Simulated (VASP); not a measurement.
# Electron bands of Bi

Bismuth (Bi) in the trigonal space group R3̄m; a = 4.549 Å and c = 12.157 Å. The plot shows bands computed with r²SCAN in VASP (7 × 7 × 7 k-points). Zero is the Fermi level.

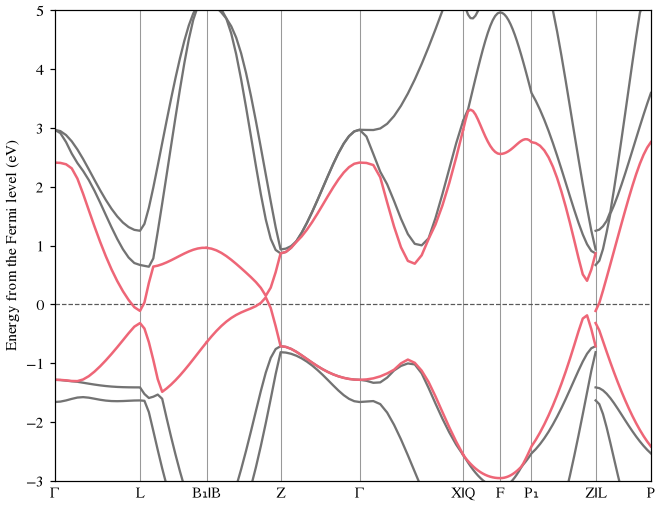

There is no gap: two bands pass through the Fermi level on the path. The lowest of them runs from −2.95 eV at F to 0.12 eV between Z and B (about 20 % of the way from Z). Another, higher up, runs from −0.11 eV at L to 3.31 eV between Q and F (about 20 % of the way from Q). No spin–orbit coupling is included, which for Bi changes the bands noticeably.

The run (VASP, SCF and bands, r2SCAN, Bi, 2 atoms, k-mesh 7×7×7, cutoff 400 eV) took 8.7 min on 2 MPI ranks of AMD EPYC 7R43 (Zen 3), shared host.
